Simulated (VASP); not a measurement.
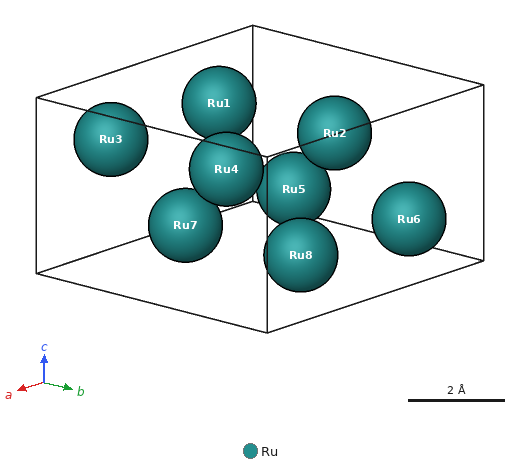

Fig. 1: The structure as given in the input (spheres-only view of the cell of the calculation, seen at an oblique angle; atoms are numbered from 1 in the order of the input).

## Single-point calculation, with input and output: Ru

The run: single-point calculation of Ru (P6₃/mmc, 8 atoms in the cell). Method and program: Kohn-Sham DFT of a periodic cell, PBEsol, VASP PAW PBE potentials, recommended, no spin polarisation (VASP 6.6.1).

The structure derives from an entry of the Crystallography Open Database. It belongs to a series of runs on one base structure; here: grid = ENCUT=400 dk=0.9 cell=2x2x1 ISMEAR=1 SIGMA=0.1 LREAL=Auto EDIFF=1e-06.

### OSZICAR
```
N       E                     dE             d eps       ncg     rms          rms(c)
DAV:   1     0.128368019681E+04    0.12837E+04   -0.58919E+04   520   0.163E+03
DAV:   2    -0.325132799502E+02   -0.13162E+04   -0.12766E+04   544   0.550E+02
DAV:   3    -0.873334712932E+02   -0.54820E+02   -0.53463E+02   688   0.106E+02
DAV:   4    -0.886391641209E+02   -0.13057E+01   -0.12951E+01   608   0.133E+01
DAV:   5    -0.886712952771E+02   -0.32131E-01   -0.32015E-01   616   0.198E+00    0.379E+01
RMM:   6    -0.831102660716E+02    0.55610E+01   -0.16252E+01   530   0.208E+01    0.986E+00
RMM:   7    -0.828011442928E+02    0.30912E+00   -0.41016E+00   533   0.764E+00    0.142E+00
RMM:   8    -0.827934134136E+02    0.77309E-02   -0.35657E-01   530   0.255E+00    0.121E+00
RMM:   9    -0.827948891341E+02   -0.14757E-02   -0.10799E-01   578   0.929E-01    0.321E-01
RMM:  10    -0.827943515908E+02    0.53754E-03   -0.11848E-02   556   0.512E-01    0.885E-02
RMM:  11    -0.827946838648E+02   -0.33227E-03   -0.34421E-03   609   0.168E-01    0.654E-02
RMM:  12    -0.827947130487E+02   -0.29184E-04   -0.45456E-04   647   0.660E-02    0.393E-02
RMM:  13    -0.827947207784E+02   -0.77297E-05   -0.89038E-05   659   0.273E-02    0.387E-02
RMM:  14    -0.827947204787E+02    0.29967E-06   -0.99592E-06   475   0.136E-02
   1 F= -.82794720E+02 E0= -.82788503E+02  d E =-.186528E-01
```

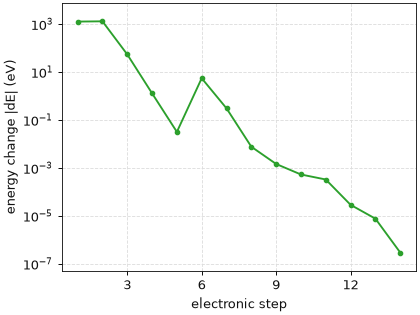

Fig. 2: Convergence of the self-consistent field: energy change |dE| against the electronic step. It takes 14 electronic steps. The density is held fixed in the first few steps, and dE rises again when its update begins.

### Parts of OUTCAR
```
PREC = Accurate
   ENCUT = 400
   EDIFF = 1E-6
   ISMEAR = 1
   LREAL = Auto
   LASPH = True
   NELM = 120
   ISIF = 2
   GGA = PS

 Found      4 irreducible k-points:

 Following reciprocal coordinates:
            Coordinates               Weight
  0.000000  0.000000  0.000000      1.000000
  0.500000  0.000000  0.000000      3.000000
  0.000000  0.000000  0.500000      1.000000
  0.500000  0.000000  0.500000      3.000000
   k-points           NKPTS =      4   k-points in BZ     NKDIM =      4   number of bands    NBANDS=     64
   number of dos      NEDOS =    301   number of ions     NIONS =      8
   total plane-waves  NPLWV =  36288
   dimension x,y,z NGX =    36 NGY =   36 NGZ =   28
   dimension x,y,z NGXF=    72 NGYF=   72 NGZF=   56
   ions per type =               8
   NGX,Y,Z   is equivalent  to a cutoff of  11.06, 11.06, 10.87 a.u.
   NGXF,Y,Z  is equivalent  to a cutoff of  22.12, 22.12, 21.74 a.u.
 SYSTEM =  unknown system
   PREC   = accura    normal or accurate (medium, high low for compatibility)
   ISTART =      0    job   : 0-new  1-cont  2-samecut
   ICHARG =      2    charge: 1-file 2-atom 10-const
   ISPIN  =      1    spin polarized calculation?
   LNONCOLLINEAR =      F non collinear calculations
   LSORBIT =      F    spin-orbit coupling
   LASPH  =      T    aspherical Exc in radial PAW
   ENCUT  =  400.0 eV  29.40 Ry    5.42 a.u.   8.82  8.82  6.98*2*pi/ulx,y,z
   NELM   =    120;   NELMIN=  2; NELMDL= -5     # of ELM steps
   EDIFF  = 0.1E-05   stopping-criterion for ELM
   LREAL  =      T    real-space projection
   EDIFFG = 0.1E-04   stopping-criterion for IOM
   NSW    =      0    number of steps for IOM
   IBRION =     -1    ionic relax: 0-MD 1-quasi-New 2-CG
   NFREE  =      0    steps in history (QN), initial steepest desc. (CG)
   ISIF   =      2    stress and relaxation
   ISYM   =      2    0-nonsym 1-usesym 2-fastsym
   POTIM  = 0.5000    time-step for ionic-motion
   TEBEG  =    0.0;   TEEND  =   0.0 temperature during run
   PSTRESS=    0.0 pullay stress
   NELECT =     112.0000    total number of electrons
   NUPDOWN=      -1.0000    fix difference up-down
   EMIN   =  10.00;   EMAX   =-10.00  energy-range for DOS
   EFERMI =   0.00;   METHOD = LEGACY
   ISMEAR =     1;   SIGMA  =   0.10  broadening in eV -4-tet -1-fermi 0-gaus
   EFERMI_NEDOS =   21; number of points for ismear=-14 and -15
   IALGO  =     68    algorithm
   IMIX   =      4    mixing-type and parameters
     AMIX     =   0.40;   BMIX     =  1.00
     AMIX_MAG =   1.60;   BMIX_MAG =  1.00
  volume/ion in A,a.u.               =      13.57        91.61
  Fermi-wavevector in a.u.,A,eV,Ry     =   1.654022  3.125649 37.222674  2.735789
  Thomas-Fermi vector in A             =   2.742361
   LORBIT       =      0    0 simple, 1 ext, 2 COOP (PROOUT), +10 PAW based schemes
   GGA     = PS    functional components
   LHFCALC =     F    Hartree Fock is set to
   AEXX    =    0.0000 exact exchange contribution
   IVDW    =     0    specifies the selected vdW correction
   LEPSILON=     F    determine dielectric tensor
   LRPA    =     F    only Hartree local field effects (RPA)
 non-spin polarized calculation
 RMM-DIIS sequential band-by-band and
 Methfessel and Paxton  Order N= 1 SIGMA  =   0.10
  energy-cutoff  :      400.00
  volume of cell :      108.60
 maximum number of plane-waves:      1994
 NGX is ok and might be reduce to    36
   NGX = 17   NGY = 17   NGZ = 13

 number of electron     112.0000028 magnetization

 Free energy of the ion-electron system (eV)
  ---------------------------------------------------
  ext. energy  EPLUGINS =         0.00000000
  ---------------------------------------------------
  free energy    TOTEN  =       -82.79472048 eV

  energy without entropy =      -82.77606764  energy(sigma->0) =      -82.78850286

 E-fermi :  12.8185     XC(G=0): -14.2693     alpha+bet :-20.0235

 val. band max:       12.4708217249   @ k =   0.5000   0.0000   0.0000
 cond. band min:      12.8385979073   @ k =   0.5000   0.0000   0.0000
 fundamental gap:      0.3677761824
 Fermi energy:        12.8184603557

 k-point     1 :       0.0000    0.0000    0.0000
  band No.  band energies     occupation
      1     -30.9013      2.00000
      2     -30.5972      2.00000
      3     -30.5972      2.00000
      4     -30.5972      2.00000
      5     -30.4154      2.00000
      6     -30.4154      2.00000
      7     -30.4154      2.00000
      8     -30.4030      2.00000
      9     -30.4030      2.00000
     10     -30.4030      2.00000
     11     -30.0762      2.00000
     12     -30.0762      2.00000
     13     -30.0762      2.00000
     14     -30.0411      2.00000
     15     -30.0411      2.00000
     16     -30.0411      2.00000
     17     -29.8430      2.00000
     18     -29.8430      2.00000
     19     -29.7906      2.00000
     20     -29.7906      2.00000
     21     -29.7906      2.00000
     22     -29.7466      2.00000
     23     -29.6708      2.00000
     24     -29.6708      2.00000
     25       4.6270      2.00000
     26       6.4991      2.00000
     27       6.5959      2.00000
     28       6.5959      2.00000
     29       6.5959      2.00000
     30       7.1686      2.00000
     31       7.1686      2.00000
     32       7.1686      2.00000
     33       7.3424      2.00000
     34       7.3424      2.00000
     35       7.3424      2.00000
     36       9.6813      2.00000
     37       9.6813      2.00000
     38       9.6813      2.00000
     39      10.1964      2.00000
     40      10.1964      2.00000
     41      10.2867      2.00000
     42      10.6201      2.00000
     43      10.6201      2.00000
     44      10.6201      2.00000
     45      10.8766      2.00000
     46      10.8766      2.00000
     47      10.8766      2.00000
     48      10.8891      2.00000
     49      10.8891      2.00000
     50      11.1973      2.00000
     51      11.1973      2.00000
     52      11.1973      2.00000
     53      11.3208      2.00000
     54      11.3208      2.00000
     55      13.8953     -0.00000
     56      13.9181     -0.00000
     57      13.9182     -0.00000
     58      14.2597     -0.00000
     59      14.2600     -0.00000
     60      14.2607     -0.00000
     61      14.6638     -0.00000
     62      14.6752     -0.00000
     63      14.6804     -0.00000
     64      14.6828     -0.00000

 k-point     2 :       0.5000    0.0000    0.0000
  band No.  band energies     occupation
      1     -30.7064      2.00000
      2     -30.7064      2.00000
      3     -30.4384      2.00000
      4     -30.4384      2.00000
      5     -30.4194      2.00000
      6     -30.4194      2.00000
      7     -30.3545      2.00000
      8     -30.3545      2.00000
      9     -30.2204      2.00000
     10     -30.2204      2.00000
     11     -30.1310      2.00000
     12     -30.1310      2.00000
     13     -30.0503      2.00000
     14     -30.0503      2.00000
     15     -30.0366      2.00000
     16     -30.0366      2.00000
     17     -29.9638      2.00000
     18     -29.9638      2.00000
     19     -29.9584      2.00000
     20     -29.9584      2.00000
     21     -29.8462      2.00000
     22     -29.8462      2.00000
     23     -29.7267      2.00000
     24     -29.7267      2.00000
     25       6.4754      2.00000
     26       6.4754      2.00000
     27       7.3785      2.00000
     28       7.3785      2.00000
     29       7.3816      2.00000
     30       7.3816      2.00000
     31       7.9617      2.00000
     32       7.9617      2.00000
     33       8.2142      2.00000
     34       8.2142      2.00000
     35       8.8529      2.00000
     36       8.8529      2.00000
     37       8.8711      2.00000
     38       8.8711      2.00000
     39       9.1535      2.00000
     40       9.1535      2.00000
     41       9.5353      2.00000
     42       9.5353      2.00000
     43      10.3691      2.00000
     44      10.3691      2.00000
     45      10.3707      2.00000
     46      10.3707      2.00000
     47      10.5492      2.00000
     48      10.5492      2.00000
     49      11.1677      2.00000
     50      11.1677      2.00000
     51      11.1684      2.00000
     52      11.1684      2.00000
     53      11.9348      2.00000
     54      11.9348      2.00000
     55      12.1146      2.00000
     56      12.1146      2.00000
     57      12.4708      2.00001
     58      12.4708      2.00001
     59      12.8386      0.66671
     60      12.8386      0.66671
     61      14.2892     -0.00000
     62      14.2928     -0.00000
     63      14.3049     -0.00000
     64      14.3056     -0.00000

 k-point     3 :       0.0000    0.0000    0.5000
  band No.  band energies     occupation
      1     -30.7143      2.00000
      2     -30.7143      2.00000
      3     -30.7143      2.00000
      4     -30.7143      2.00000
      5     -30.7143      2.00000
      6     -30.7143      2.00000
      7     -30.3404      2.00000
      8     -30.3404      2.00000
      9     -30.0059      2.00000
     10     -30.0059      2.00000
     11     -30.0059      2.00000
     12     -30.0059      2.00000
     13     -30.0059      2.00000
     14     -30.0059      2.00000
     15     -29.9351      2.00000
     16     -29.9351      2.00000
     17     -29.9351      2.00000
     18     -29.9351      2.00000
     19     -29.9351      2.00000
     20     -29.9351      2.00000
     21     -29.7569      2.00000
     22     -29.7569      2.00000
     23     -29.7569      2.00000
     24     -29.7569      2.00000
     25       6.6078      2.00000
     26       6.6078      2.00000
     27       6.6366      2.00000
     28       6.6366      2.00000
     29       6.6366      2.00000
     30       6.6366      2.00000
     31       6.6366      2.00000
     32       6.6366      2.00000
     33       8.2008      2.00000
     34       8.2008      2.00000
     35       8.2008      2.00000
     36       8.2008      2.00000
     37       8.2008      2.00000
     38       8.2008      2.00000
     39       9.9386      2.00000
     40       9.9386      2.00000
     41      10.0124      2.00000
     42      10.0124      2.00000
     43      10.0124      2.00000
     44      10.0124      2.00000
     45      11.6545      2.00000
     46      11.6545      2.00000
     47      11.6545      2.00000
     48      11.6545      2.00000
     49      11.6545      2.00000
     50      11.6545      2.00000
     51      13.1407     -0.00005
     52      13.1407     -0.00005
     53      13.1407     -0.00005
     54      13.1407     -0.00005
     55      13.1407     -0.00005
     56      13.1407     -0.00005
     57      13.2954     -0.00000
     58      13.2954     -0.00000
     59      13.2954     -0.00000
     60      13.2954     -0.00000
     61      14.5161     -0.00000
     62      14.5161     -0.00000
     63      14.5161     -0.00000
     64      14.5161     -0.00000

 k-point     4 :       0.5000    0.0000    0.5000
  band No.  band energies     occupation
      1     -30.6046      2.00000
      2     -30.6046      2.00000
      3     -30.6046      2.00000
      4     -30.6046      2.00000
      5     -30.4576      2.00000
      6     -30.4576      2.00000
      7     -30.4576      2.00000
      8     -30.4576      2.00000
      9     -30.1566      2.00000
     10     -30.1566      2.00000
     11     -30.1566      2.00000
     12     -30.1566      2.00000
     13     -29.9581      2.00000
     14     -29.9581      2.00000
     15     -29.9581      2.00000
     16     -29.9581      2.00000
     17     -29.9008      2.00000
     18     -29.9008      2.00000
     19     -29.9008      2.00000
     20     -29.9008      2.00000
     21     -29.8468      2.00000
     22     -29.8468      2.00000
     23     -29.8468      2.00000
     24     -29.8468      2.00000
     25       7.4368      2.00000
     26       7.4368      2.00000
     27       7.4368      2.00000
     28       7.4368      2.00000
     29       7.4918      2.00000
     30       7.4918      2.00000
     31       7.4918      2.00000
     32       7.4918      2.00000
     33       8.7452      2.00000
     34       8.7452      2.00000
     35       8.7452      2.00000
     36       8.7452      2.00000
     37       9.0636      2.00000
     38       9.0636      2.00000
     39       9.0636      2.00000
     40       9.0636      2.00000
     41      10.0139      2.00000
     42      10.0139      2.00000
     43      10.0139      2.00000
     44      10.0139      2.00000
     45      10.4078      2.00000
     46      10.4078      2.00000
     47      10.4078      2.00000
     48      10.4078      2.00000
     49      11.1670      2.00000
     50      11.1670      2.00000
     51      11.1670      2.00000
     52      11.1670      2.00000
     53      11.3565      2.00000
     54      11.3565      2.00000
     55      11.3565      2.00000
     56      11.3565      2.00000
     57      13.3095     -0.00000
     58      13.3095     -0.00000
     59      13.3095     -0.00000
     60      13.3095     -0.00000
     61      14.4189     -0.00000
     62      14.4292     -0.00000
     63      14.4305     -0.00000
     64      14.4305     -0.00000

------------------------ aborting loop because EDIFF is reached ----------------------------------------

  FORCE on cell =-STRESS in cart. coord.  units (eV):
  Direction    XX          YY          ZZ          XY          YZ          ZX
  --------------------------------------------------------------------------------------
  -------------------------------------------------------------------------------------
  Total       -5.7601938     -5.7601938    -10.6244467      0.0000000     -0.0000000      0.0000000
  in kB      -84.9824311    -84.9824311   -156.7466889      0.0000000     -0.0000000      0.0000000
  external PRESSURE =    -108.9038504 kB  Pullay stress =       0.0000000 kB

 VOLUME and BASIS-vectors are now :
 -----------------------------------------------------------------------------
  energy-cutoff  :      400.00
  volume of cell :      108.60
      direct lattice vectors                 reciprocal lattice vectors
     5.411600000  0.000000000  0.000000000     0.184788233  0.106687536  0.000000000
    -2.705800000  4.686583075  0.000000000     0.000000000  0.213375072  0.000000000
     0.000000000  0.000000000  4.281900000     0.000000000  0.000000000  0.233541185

 POSITION                                       TOTAL-FORCE (eV/Angst)
 -----------------------------------------------------------------------------------
      1.35290      0.78110      3.21143        -0.000000      0.000000      0.000000
      0.00000      3.12439      3.21143        -0.000000      0.000000      0.000000
      4.05870      0.78110      3.21143         0.000000      0.000000     -0.000000
      2.70580      3.12439      3.21143        -0.000000      0.000000     -0.000000
     -0.00000      1.56219      1.07048        -0.000000     -0.000000     -0.000000
     -1.35290      3.90549      1.07048        -0.000000     -0.000000     -0.000000
      2.70580      1.56219      1.07048         0.000000     -0.000000      0.000000
      1.35290      3.90549      1.07048         0.000000     -0.000000     -0.000000
 -----------------------------------------------------------------------------------
    total drift:                                0.000001      0.000001      0.000000

  FREE ENERGIE OF THE ION-ELECTRON SYSTEM (eV)
  ---------------------------------------------------
  free  energy   TOTEN  =       -82.7947204787 eV

  energy  without entropy=      -82.7760676356  energy(sigma->0) =      -82.78850286
```

### CONTCAR
```
Ru
   1.00000000000000
     5.4116000000000000    0.0000000000000000    0.0000000000000000
    -2.7058000000000000    4.6865830751999997    0.0000000000000000
     0.0000000000000000    0.0000000000000000    4.2819000000000003
  Ru
     8
Direct
     0.3333333333999988    0.1666666666000012    0.7500000000000000
     0.3333333333999988    0.6666666666000012    0.7500000000000000
     0.8333333332999970    0.1666666666000012    0.7500000000000000
     0.8333333332999970    0.6666666666000012    0.7500000000000000
     0.1666666666000012    0.3333333333999988    0.2500000000000000
     0.1666666666000012    0.8333333332999970    0.2500000000000000
     0.6666666666000012    0.3333333333999988    0.2500000000000000
     0.6666666666000012    0.8333333332999970    0.2500000000000000

  0.00000000E+00  0.00000000E+00  0.00000000E+00
  0.00000000E+00  0.00000000E+00  0.00000000E+00
  0.00000000E+00  0.00000000E+00  0.00000000E+00
  0.00000000E+00  0.00000000E+00  0.00000000E+00
  0.00000000E+00  0.00000000E+00  0.00000000E+00
  0.00000000E+00  0.00000000E+00  0.00000000E+00
  0.00000000E+00  0.00000000E+00  0.00000000E+00
  0.00000000E+00  0.00000000E+00  0.00000000E+00
```

This output came from the following input.

### INCAR
```
  PREC = Accurate
  ENCUT = 400
  EDIFF = 1E-6
  ISMEAR = 1
  SIGMA = 0.1
  LREAL = Auto
  LASPH = True
  NELM = 120
  ALGO = Fast
  ISIF = 2
  LWAVE = False
  LCHARG = False
  GGA = PS
  NBANDS = 64
```

### KPOINTS
```
Automatic mesh
0
Gamma
  2 2 2
```

### POSCAR
```
Ru
1.0
    5.4116000000      0.0000000000      0.0000000000
   -2.7058000000      4.6865830752      0.0000000000
    0.0000000000      0.0000000000      4.2819000000
Ru
8
Direct
    0.3333333334      0.1666666666      0.7500000000
    0.3333333334      0.6666666666      0.7500000000
    0.8333333333      0.1666666666      0.7500000000
    0.8333333333      0.6666666666      0.7500000000
    0.1666666666      0.3333333334      0.2500000000
    0.1666666666      0.8333333333      0.2500000000
    0.6666666666      0.3333333334      0.2500000000
    0.6666666666      0.8333333333      0.2500000000
```

Launched with:
```bash
cat potpaw_PBE.64/Ru_pv/POTCAR > POTCAR
mpirun -np 1 vasp_std > vasp.out
```

### Key numbers

```json
{"quantity": "outcome", "value": "converged"}
{"quantity": "space group (tolerance 0.01 Å)", "value": "P6₃/mmc (194)"}
{"quantity": "electrons treated", "value": "112"}
{"quantity": "free energy", "value": "−82.7947 eV"}
{"quantity": "Fermi energy", "value": "12.818 eV"}
{"quantity": "gap on the k-point mesh", "value": "none (metallic)"}
{"quantity": "pressure", "value": "−10.89 GPa"}
{"quantity": "largest force (length of the vector)", "value": "under 0.001 eV/Å"}
{"quantity": "hardware", "value": "1 thread of Intel Xeon @ 2.50GHz (Skylake/Cascade Lake), 128 GiB of memory available, shared host"}
{"quantity": "wall time", "value": "49 s"}
{"quantity": "peak memory", "value": "0.18 GiB"}
```

### Notes

Settings chosen away from the usual ones: grid = ENCUT=400 dk=0.9 cell=2x2x1 ISMEAR=1 SIGMA=0.1 LREAL=Auto EDIFF=1e-06. The settings depart from the standard set-up of this series, which can bear on the numbers.
